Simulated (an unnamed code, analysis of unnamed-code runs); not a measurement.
# V_Br in LiBr (Fm-3m), charge 0

One charge state (0) of a vacancy in LiBr (Fm-3m), run in a cell of 90 host atoms with 1 Br taken out.

Method: plane-wave PAW DFT, PBE; relaxation and single points of a defect supercell, in the unnamed code.

**1. The structure**

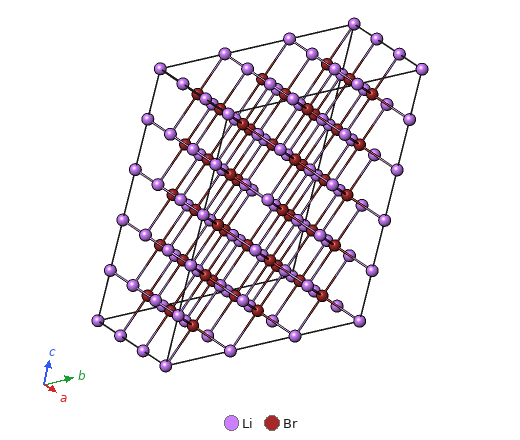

The cell as given, slightly off an axis (lithium purple, bromine red). Bonds to atoms that aren't drawn are left out. Some periodic images of atoms are drawn too.

The cell holds 89 atoms: 45 Li and 44 Br. Its edges and angles: a = 11.686 Å, b = 11.686 Å, c = 19.477 Å, α = 60.0°, β = 60.0°, γ = 60.0°. It derives from LiBr (space group Fm-3m). Nearest the centre at fractional (0.500, 0.500, 0.500): Li56 at 2.75 Å, Li76 at 2.75 Å, Li84 at 2.75 Å, Li46 at 2.75 Å, Li54 at 2.75 Å, Li74 at 2.75 Å, Br47 at 3.90 Å, Br18 at 3.90 Å.

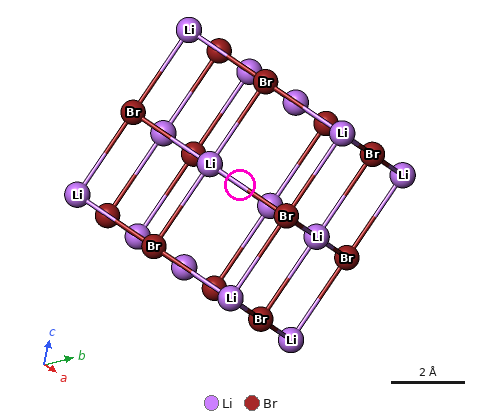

The atoms within 5 Å of the centre. A ring marks the centre wherever it is empty.

Coordinates:

```xyz
89
Lattice="0.0000 8.2633 8.2633 8.2633 0.0000 8.2633 13.7722 13.7722 0.0000" Properties=species:S:1:pos:R:3 pbc="T T T"
Li    0.0000    0.0000    0.0000
Br    2.7544    2.7544    2.7544
Li    2.7544    2.7544    0.0000
Br    5.5089    5.5089    2.7544
Li    5.5089    5.5089    0.0000
Br    8.2633    8.2633    2.7544
Li    8.2633    8.2633    0.0000
Br   11.0178   11.0178    2.7544
Li   11.0178   11.0178    0.0000
Br   13.7722   13.7722    2.7544
Li    2.7544    0.0000    2.7544
Br    5.5089    2.7544    5.5089
Li    5.5089    2.7544    2.7544
Br    8.2633    5.5089    5.5089
Li    8.2633    5.5089    2.7544
Br   11.0178    8.2633    5.5089
Li   11.0178    8.2633    2.7544
Br   13.7722   11.0178    5.5089
Li   13.7722   11.0178    2.7544
Br   16.5266   13.7722    5.5089
Li    5.5089    0.0000    5.5089
Br    8.2633    2.7544    8.2633
Li    8.2633    2.7544    5.5089
Br   11.0178    5.5089    8.2633
Li   11.0178    5.5089    5.5089
Br   13.7722    8.2633    8.2633
Li   13.7722    8.2633    5.5089
Br   16.5266   11.0178    8.2633
Li   16.5266   11.0178    5.5089
Br   19.2811   13.7722    8.2633
Li    0.0000    2.7544    2.7544
Br    2.7544    5.5089    5.5089
Li    2.7544    5.5089    2.7544
Br    5.5089    8.2633    5.5089
Li    5.5089    8.2633    2.7544
Br    8.2633   11.0178    5.5089
Li    8.2633   11.0178    2.7544
Br   11.0178   13.7722    5.5089
Li   11.0178   13.7722    2.7544
Br   13.7722   16.5266    5.5089
Li    2.7544    2.7544    5.5089
Br    5.5089    5.5089    8.2633
Li    5.5089    5.5089    5.5089
Br    8.2633    8.2633    8.2633
Li    8.2633    8.2633    5.5089
Li   11.0178   11.0178    5.5089
Br   13.7722   13.7722    8.2633
Li   13.7722   13.7722    5.5089
Br   16.5266   16.5266    8.2633
Li    5.5089    2.7544    8.2633
Br    8.2633    5.5089   11.0178
Li    8.2633    5.5089    8.2633
Br   11.0178    8.2633   11.0178
Li   11.0178    8.2633    8.2633
Br   13.7722   11.0178   11.0178
Li   13.7722   11.0178    8.2633
Br   16.5266   13.7722   11.0178
Li   16.5266   13.7722    8.2633
Br   19.2811   16.5266   11.0178
Li    0.0000    5.5089    5.5089
Br    2.7544    8.2633    8.2633
Li    2.7544    8.2633    5.5089
Br    5.5089   11.0178    8.2633
Li    5.5089   11.0178    5.5089
Br    8.2633   13.7722    8.2633
Li    8.2633   13.7722    5.5089
Br   11.0178   16.5266    8.2633
Li   11.0178   16.5266    5.5089
Br   13.7722   19.2811    8.2633
Li    2.7544    5.5089    8.2633
Br    5.5089    8.2633   11.0178
Li    5.5089    8.2633    8.2633
Br    8.2633   11.0178   11.0178
Li    8.2633   11.0178    8.2633
Br   11.0178   13.7722   11.0178
Li   11.0178   13.7722    8.2633
Br   13.7722   16.5266   11.0178
Li   13.7722   16.5266    8.2633
Br   16.5266   19.2811   11.0178
Li    5.5089    5.5089   11.0178
Br    8.2633    8.2633   13.7722
Li    8.2633    8.2633   11.0178
Br   11.0178   11.0178   13.7722
Li   11.0178   11.0178   11.0178
Br   13.7722   13.7722   13.7722
Li   13.7722   13.7722   11.0178
Br   16.5266   16.5266   13.7722
Li   16.5266   16.5266   11.0178
Br   19.2811   19.2811   13.7722
```

The host's dielectric constants go in as inputs: 3.56 for the electrons alone, 12.63 with the ions, from a response run on this crystal (DFPT, PBEsol) at that run's own cell.

The cell's shortest repeat is 11.7 Å.

The total moment is held at 1 μB.

**2. Geometry, PBE**

Each atom starts 0.05 Å or so off its site in a random direction: a symmetric start keeps its symmetry, and would miss off-centre moves and Jahn–Teller distortions. Forces are taken at the zone centre alone. The electron count is odd, so at least one spin is unpaired; this run locks the moment at 1 μB.

q0_M1.relax_smeared/input.yaml

```yaml
crystal:
  lattice:
    - [0.0, 2.75444022, 2.75444022]
    - [2.75444022, 0.0, 2.75444022]
    - [2.75444022, 2.75444022, 0.0]
  atoms:
    - { symbol: Li, position: [0.0, 0.0, 0.0] }
    - { symbol: Br, position: [0.5, 0.5, 0.5] }
  supercell: [3, 3, 5]
  defects: [{ vacancy: 45 }]
basis:
  ecutwfc: 420
  xc_grid: 2
hamiltonian:
  xc: pbe
kpoints:
  mp_grid: { grid: [1, 1, 1] }
magnetization:
  spin_polarized: true
  initial_magnetization: 1
  spin_locking: { lock_magnetization: hard }
scf:
  occupations: { method: fermi_dirac, width: 0.01 }
  max_iter: 80
output:
  forces: true
  charged_corrections: { epsilon: 3.56, static_epsilon: 12.63 }
relax:
  f_tol: 0.01
  max_steps: 80
  random_displacement: { amplitude: 0.05, seed: 8 }
checkpoint:
  write: "../q0_M1.relax_smeared.run"
  compress: false
  write_wavefunctions: true
  write_every: 100000
```

The run is started by

```
$ dft run input.yaml --threads 4 --pin off --max-ram 7536MiB --backend cpu --events-out ev --progress --plain --runs-dir out
```

Numbers of over 12 decimals in the logs are rounded to 6 here.

Output:

```text
[... repeated set-up lines and file paths are left out, and long positions are rounded to six places ...]
Engine: dft, x86_64-unknown-linux-gnu
Pseudopotentials: kind: paw
Pseudopotential: Li, paw, valence charge 3, recommended cutoff 420 eV (normal), Li.paw
Pseudopotential: Br, paw, valence charge 7, recommended cutoff 420 eV (normal), Br.paw
Functional definition: PBE
  parameter kappa = 0.804
  parameter beta = 0.066725
  exchange = pbe_x(kappa = kappa, mu = beta*pi^2/3)
  correlation = pbe_c(beta = beta)
Crystal: 89 atoms, lattice volume = 1880.800 Å³
Basis set: ecut = 420 eV, 36763 PW (Γ), exchange–correlation on 160×160×270 points (8 copies of the dense FFT grid, shifted against one another)
Bands: 311, of which v1, the nominal top of the filled ones, is band 222 counted from 1 (221 counted from 0)
Symmetry: 1 space group operations
k-points: 1
Non-local potential: Li, projectors of the file, l = 0: 3, l = 1: 2, l = 2: 1
Non-local potential: Br, projectors of the file, l = 0: 2, l = 1: 2, l = 2: 2
PAW form: soft (Blöchl's): semilocal exchange-correlation on the pseudo side does not see the compensation charge
PAW one-centre angular grid: Li, 110 points (default); XC on 64 Gauss nodes
PAW one-centre angular grid: Br, 110 points (default); XC on 64 Gauss nodes
Initial density: superposition of atomic densities (chi_scale 0.1, normalization cell, long waves kept (reshape's long-wave potential 0.21 eV rms))
Starting moments: Σ|m| = 1 μB on 89 of 89 sites
Initial wavefunctions: pseudopotential atomic-orbital guess
Functional: x = pbe(κ = 0.804, μ = 0.219515), c = pbe(β = 0.066725)
iter 1 solved again at ethr=1.78e-3 eV; its pass at ethr=3.10e-3 eV (dr2=7.90e0 eV) is discarded
SCF iter   1: F=—  HF=-131805.737585 eV  |F-HF|=—  |Δ(HF+E_count)|=         —  Δρ=1.20e-2 (↑1.06e-2 ↓1.20e-2)  dr2=7.95e0  dr2_m=3.38e-2  M=1.000 μB ∫|m|=1.008 μB  β_m=0.30  ethr=1.78e-3  ⟨swp⟩=20.5  Hψ=7262  notcnv=0  defer=5
preconditioner: auto → Resta (q_TF=auto, 2.144 Å⁻¹)  ε∞=3.8  [insulator: Δε(μ)=1.635 eV  Ē_g=8.390 eV  σ=0.010 eV  W_gap=1.00  n_scr=304 (ndim 8)  ℏωp=13.9 eV  f_vac=0.000  D(μ)=0.00/eV (n_scr^D=0)  ε∞_Penn≈3.8]
spin=Collinear: Resta preconditioning applied to the charge; magnetization (m = ρ↑ − ρ↓) channel mixes plain (no charge-response kernel on spin).
SCF iter   2: F=—  HF=-131805.083447 eV  |F-HF|=—  |Δ(HF+E_count)|=   6.54e-1  Δρ=8.76e-3 (↑7.83e-3 ↓8.76e-3)  dr2=4.40e0  dr2_m=1.85e-2  M=1.000 μB ∫|m|=1.025 μB  β_m=0.65  ethr=1.78e-3  ⟨swp⟩=4.5  Hψ=773  notcnv=0  defer=75
SCF iter   3: F=—  HF=-131804.409843 eV  |F-HF|=—  |Δ(HF+E_count)|=   6.74e-1  Δρ=9.65e-4 (↑9.20e-4 ↓9.65e-4)  dr2=9.69e-2  dr2_m=8.33e-5  M=1.000 μB ∫|m|=1.037 μB  β_m=0.82  ethr=9.94e-4  ⟨swp⟩=3.0  Hψ=878  notcnv=0  defer=158
SCF iter   4: F=—  HF=-131804.460497 eV  |F-HF|=—  |Δ(HF+E_count)|=   5.07e-2  Δρ=1.92e-4 (↑1.80e-4 ↓1.92e-4)  dr2=3.08e-3  dr2_m=7.26e-6  M=1.000 μB ∫|m|=1.035 μB  β_m=0.91  ethr=2.19e-5  ⟨swp⟩=3.5  Hψ=918  notcnv=0  defer=162
SCF iter   5: F=—  HF=-131804.462101 eV  |F-HF|=—  |Δ(HF+E_count)|=   1.60e-3  Δρ=5.54e-5 (↑5.37e-5 ↓5.54e-5)  dr2=2.89e-4  dr2_m=6.98e-7  M=1.000 μB ∫|m|=1.035 μB  β_m=0.96  ethr=6.94e-7  ⟨swp⟩=2.5  Hψ=911  notcnv=0  defer=162
SCF iter   6: F=—  HF=-131804.463544 eV  |F-HF|=—  |Δ(HF+E_count)|=   1.44e-3  Δρ=8.57e-6 (↑8.57e-6 ↓8.53e-6)  dr2=9.12e-6  dr2_m=6.03e-8  M=1.000 μB ∫|m|=1.035 μB  β_m=0.98  ethr=6.53e-8  ⟨swp⟩=3.0  Hψ=904  notcnv=0  defer=162
SCF iter   7: F=-131804.463548 eV  HF=-131804.463549 eV  |F-HF|=7.14e-8  |Δ(HF+E_count)|=   4.68e-6  Δρ=2.47e-6 (↑2.47e-6 ↓2.47e-6)  dr2=8.05e-7  dr2_m=1.39e-9  M=1.000 μB ∫|m|=1.035 μB  ethr=5.64e-10  ⟨swp⟩=4.0  Hψ=1654  notcnv=0
SCF 1 converged in 7 iterations: F = -131804.463548 eV  dr2 = 8.05e-7
  greatest PAW one-centre occupation: 1.000 electrons in one spin orbital (limit 2), on the Li atom at site 6 (counted from 0), in its partial waves of l = 0
relax step   1: F+E_penalty+E_count = -131804.46354847 eV  Δ(F+E_penalty+E_count) = +0.000e0 eV  max|allowed force component| = 1.818e-1 eV/Å  Δτ_max = 0.0000 Å  (7 SCF iters, dr2 threshold 2.50e-6 eV, accepted)
[... the SCF cycles and remarks between the steps are left out from here to the last step ...]
relax step   2: F+E_penalty+E_count = -131804.19392758 eV  Δ(F+E_penalty+E_count) = +2.696e-1 eV  max|allowed force component| = 3.924e-1 eV/Å  Δτ_max = 0.1868 Å  (6 SCF iters, dr2 threshold 2.07e-6 eV, rejected (line search))
relax step   3: F+E_penalty+E_count = -131804.62580584 eV  Δ(F+E_penalty+E_count) = -1.623e-1 eV  max|allowed force component| = 1.585e-2 eV/Å  Δτ_max = 0.0699 Å  (7 SCF iters, accepted)
relax step   4: F+E_penalty+E_count = -131804.62732998 eV  Δ(F+E_penalty+E_count) = -1.524e-3 eV  max|allowed force component| = 1.482e-2 eV/Å  Δτ_max = 0.0305 Å  (6 SCF iters, accepted)
SCF iter   1: F=—  HF=-131804.626687 eV  |F-HF|=—  |Δ(HF+E_count)|=         —  Δρ=1.44e-4 (↑1.26e-4 ↓1.44e-4)  dr2=1.18e-3  dr2_m=5.58e-6  M=1.000 μB ∫|m|=1.035 μB  β_m=0.30  ethr=2.05e-6  ⟨swp⟩=6.0  Hψ=1659  notcnv=0  defer=162
SCF iter   2: F=—  HF=-131804.626562 eV  |F-HF|=—  |Δ(HF+E_count)|=   1.25e-4  Δρ=1.04e-4 (↑9.02e-5 ↓1.04e-4)  dr2=5.89e-4  dr2_m=2.77e-6  M=1.000 μB ∫|m|=1.035 μB  β_m=0.65  ethr=2.67e-7  ⟨swp⟩=1.5  Hψ=846  notcnv=0  defer=162
SCF iter   3: F=—  HF=-131804.626526 eV  |F-HF|=—  |Δ(HF+E_count)|=   3.64e-5  Δρ=9.30e-6 (↑8.53e-6 ↓9.30e-6)  dr2=9.04e-6  dr2_m=1.45e-8  M=1.000 μB ∫|m|=1.036 μB  β_m=0.80  ethr=1.33e-7  ⟨swp⟩=2.5  Hψ=778  notcnv=0  defer=162
SCF iter   4: F=—  HF=-131804.627865 eV  |F-HF|=—  |Δ(HF+E_count)|=   1.34e-3  Δρ=2.30e-6 (↑2.12e-6 ↓2.30e-6)  dr2=3.34e-7  dr2_m=2.69e-9  M=1.000 μB ∫|m|=1.036 μB  β_m=0.90  ethr=2.04e-9  ⟨swp⟩=2.0  Hψ=776  notcnv=0  defer=162
SCF iter   5: F=-131804.627865 eV  HF=-131804.627865 eV  |F-HF|=3.87e-9  |Δ(HF+E_count)|=   1.01e-7  Δρ=3.36e-7 (↑3.35e-7 ↓3.36e-7)  dr2=1.20e-8  dr2_m=1.16e-10  M=1.000 μB ∫|m|=1.036 μB  ethr=2.26e-11  ⟨swp⟩=4.5  Hψ=1670  notcnv=0
SCF 5 converged in 5 iterations: F = -131804.627865 eV  dr2 = 1.20e-8
relax step   5: F+E_penalty+E_count = -131804.62786466 eV  Δ(F+E_penalty+E_count) = -5.347e-4 eV  max|allowed force component| = 1.295e-3 eV/Å  Δτ_max = 0.0138 Å  (5 SCF iters, accepted)
NSCF: frozen V_eff on 1 k-points
the band table was solved once a step of the walk had ended and its energy, with any forces and stress, was formed, with the checks that follow a solve (3025 applications of the Hamiltonian). They found nothing against the state; [...]
SCF converged after 5 iterations
Magnetization: 1.0000 μB (222.0000 up, 221.0000 down)
Absolute magnetization: 1.0367 μB (∫|ρ↑−ρ↓|, with the PAW one-centre terms)
Spin contamination: 0.0010 ħ² per cell (⟨S²⟩ above its minimum at these occupations)
Per-site moments (μB) at R_I (Å): [(6.272377282028574e-5, 1.135819), (2.4472778148939956e-5, 1.135034), (2.765937304566148e-5, 1.135218), [... 86 left out ...]
Free energy (F): -131804.627865 eV
Harris-Foulkes:  -131804.627865 eV  (|F-HF|=3.87e-9)
Internal energy: -131804.627865 eV  (E = F + TS)
E sigma→0 (E₀):  -131804.627865 eV
Fermi energy:    5.784407 (↑ 6.135460, ↓ 4.049442) eV
--- Per-component energies (eV) ---
  E_band       = -4642.385452
  E_kinetic    = 6873.315490
  E_local      = -14287.066566  (includes V_loc(G=0)·N_el)
  E_nonlocal   = 1599.457981
  E_hartree    = 3737.656521
  E_xc         = -12152.998888
  E_vxc        = -5220.208893  (∫ρ·V_xc dr)
  E_paw        = -99795.871047  (= ΣΔE_a)
  E_vpaw       = -1083.197358  (= ΣTr[D̂ρ^β])
  E_aug_tail   = 0.000022  (compensation charges beyond the density's cutoff)
  E_ewald      = -17779.121378
  E_smearing   = -0.000000  (= −TS)
  E_closure    = -0.000000  (closes the sum)
  Σ components = -131804.627865   (vs F -131804.627865, Δ=0.00e0)
--- Forces (eV/Å), atoms counted from 1 ---
  atom   1  Li    -0.00016286    -0.00017052     0.00017262
  atom   2  Br    -0.00030365    -0.00011626    -0.00039779
  [... 15 atoms left out ...]
  atom  18  Br     0.00098611     0.00068174    -0.00075452
  [... 7 atoms left out ...]
  atom  26  Br    -0.00062199     0.00014802     0.00025151
  [... 19 atoms left out ...]
  atom  46  Li    -0.00039232    -0.00042664    -0.00066633
  atom  47  Br     0.00104737     0.00105693    -0.00045327
  [... 6 atoms left out ...]
  atom  54  Li     0.00068119    -0.00129481    -0.00067503
  atom  55  Br    -0.00058960    -0.00014471    -0.00007843
  atom  56  Li     0.00081526    -0.00024310     0.00011745
  [... 17 atoms left out ...]
  atom  74  Li    -0.00090064     0.00043840    -0.00050490
  [... 1 atom left out ...]
  atom  76  Li    -0.00032619     0.00068816     0.00029205
  [... 7 atoms left out ...]
  atom  84  Li     0.00061316     0.00062494     0.00102382
  [... 5 atoms left out ...]
  max |Σ_I F_I| component: 1.08e-5 eV/Å
--- Band table (eV) ---
  k-point 0 ↑: bands = ["-42.5544", "-42.5542", "-42.5539", "-42.5538", [... 303 left out ...] "10.5310", "10.5435", "10.5614", "10.5648"]
  k-point 0 ↓: bands = ["-42.5537", "-42.5535", "-42.5532", "-42.5531", [... 303 left out ...] "10.5404", "10.5639", "10.5763", "10.5767"]
--- Relaxed structure (5 steps of the walk, 4 accepted, 0 SCFs on fresh bases) ---
  F+E_penalty+E_count = -131804.62786466 eV   max|allowed force component| = 1.295e-3 eV/Å
  atoms:
    - { symbol: Li, position: [0.000313, -0.000287, -0.000120] }
    - { symbol: Br, position: [0.167075, 0.166481, 0.099714] }
    [... 15 atoms left out ...]
    - { symbol: Br, position: [0.169587, 0.499858, 0.698181] }
    [... 7 atoms left out ...]
    - { symbol: Br, position: [0.169019, 0.831035, 0.499869] }
    [... 19 atoms left out ...]
    - { symbol: Li, position: [0.334465, 0.333867, 0.599271] }
    - { symbol: Br, position: [0.500360, 0.499784, 0.698211] }
    [... 6 atoms left out ...]
    - { symbol: Li, position: [0.334424, 0.665465, 0.400526] }
    - { symbol: Br, position: [0.500318, 0.831050, 0.499855] }
    - { symbol: Li, position: [0.334467, 0.665803, 0.599251] }
    [... 17 atoms left out ...]
    - { symbol: Li, position: [0.666157, 0.333705, 0.400501] }
    [... 1 atom left out ...]
    - { symbol: Li, position: [0.666395, 0.333853, 0.599273] }
    [... 7 atoms left out ...]
    - { symbol: Li, position: [0.666105, 0.665489, 0.400513] }
    [... 5 atoms left out ...]
```

It took 66 s on 4 threads of Intel Xeon Platinum 8488C (Sapphire Rapids), shared host; peak memory 3.5 GiB; 4.2 min of CPU time.

Relaxation path:

| step | energy less that of the first step (eV) | largest force component (eV/Å) |
| --- | --- | --- |
| 1 | 0.0000 | 0.1818 |
| 2 | 0.2696 | 0.3924 |
| 3 | -0.1623 | 0.0158 |
| 4 | -0.1638 | 0.0148 |
| 5 | -0.1643 | 0.0013 |

Relaxation step 2 was tried and not accepted.

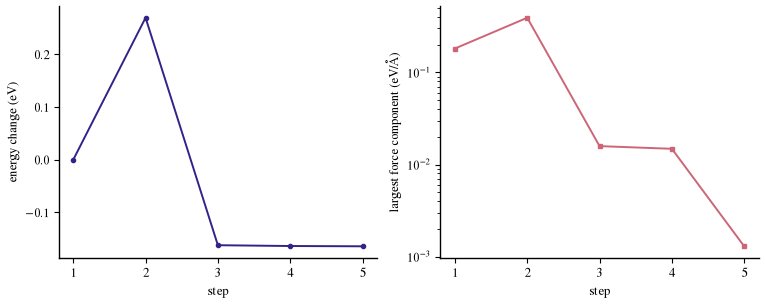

Energy and largest force along the relaxation.

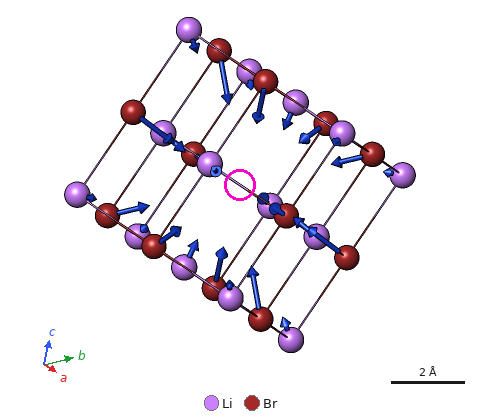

Displacements in the relaxation from the typed sites near the centre, exaggerated, the mean shift taken out; the longest in the cell stands for 0.03 Å. A ring marks the centre wherever it is empty.

The atoms that moved most (Å, from the sites as typed, ahead of the random displacement, the mean shift of all atoms taken out):

| atom | dx | dy | dz | length |
| --- | --- | --- | --- | --- |
| Br38 | -0.001 | -0.022 | 0.023 | 0.032 |
| Br47 | -0.022 | -0.023 | 0.001 | 0.032 |
| Br18 | -0.022 | -0.002 | 0.023 | 0.032 |
| Br53 | 0.001 | 0.022 | -0.022 | 0.031 |
| Br44 | 0.022 | 0.022 | -0.001 | 0.031 |
| Br73 | 0.022 | 0.001 | -0.022 | 0.031 |
| Br36 | 0.017 | 0.000 | 0.017 | 0.024 |
| Br65 | 0.017 | -0.017 | 0.000 | 0.024 |

The largest force component ends at 0.0013 eV/Å, within the tolerance of 0.01 eV/Å. The energy fell by 0.16 eV, counted from the randomly displaced start.

Neighbours of the ideal centre at the end:

| atom | distance (Å) |
| --- | --- |
| Li56 | 2.737 |
| Li54 | 2.738 |
| Li84 | 2.740 |
| Li46 | 2.741 |
| Li76 | 2.742 |
| Li74 | 2.744 |
| Br18 | 3.861 |
| Br47 | 3.861 |
| Br53 | 3.864 |
| Br38 | 3.864 |
| Br44 | 3.866 |
| Br73 | 3.867 |
| Br26 | 3.868 |
| Br55 | 3.869 |
| Br16 | 3.871 |
| Br75 | 3.873 |

(Continued in part 2 of 2.)

[Logs are printed without paths, hosts, clocks, repeated set-up lines and the standing remarks that a program may print on its own settings, such as how far it seeks lower states.]

[Hosts, paths, dates, database ids (printed as entryN), source tags and the programs' standing remarks are cut or masked in the printed files.]

[A defect's name tells the site on which it was built; relaxed atoms can leave that site.]

[For some hosts the program warned that the k-mesh of the response run may be too coarse for force constants and the static dielectric constant; such warnings are not shown here.]
